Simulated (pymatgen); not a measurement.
# Powder pattern of PbS

PbS (space group Cmcm, No. 63); a = 4.160 Å, b = 11.983 Å and c = 4.279 Å (computed by DFT). The X-ray powder pattern was calculated from the crystal structure from 5° to 80° for Co Kα radiation (1.7903 Å) (kinematic theory, neutral, spherical atoms, B factors of 1.2 to 2.0 Å²). Only the 25 strongest lines are included.

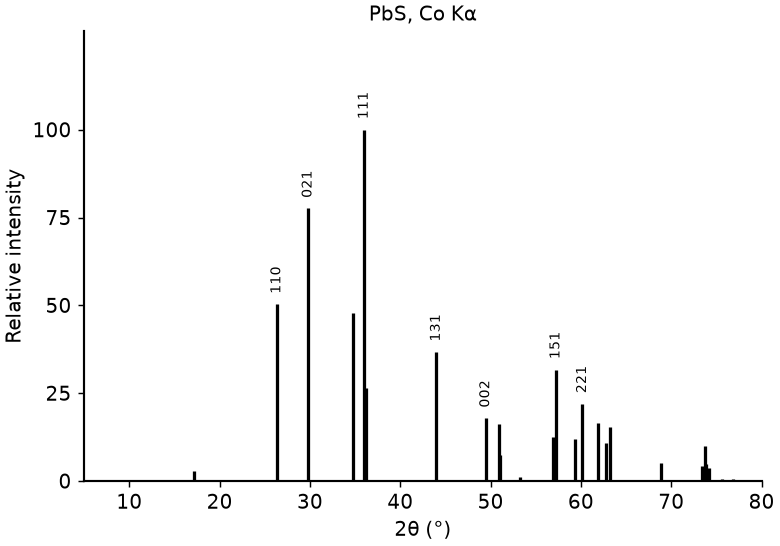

The strongest line is (111) at 2θ = 36.03°, which by Bragg's law belongs to a spacing of 2.894 Å. The next strongest, (021) at 29.79°, reaches 78 % of it. h + k is even for every line, because the cell is C-centred. Towards low angles the pattern ends with (020) at 17.18°, from planes 5.991 Å apart.

Cost of the run (pymatgen, X-ray powder pattern, PbS): 1.5 s of wall time on 1 thread of Arm Neoverse V1, shared host.
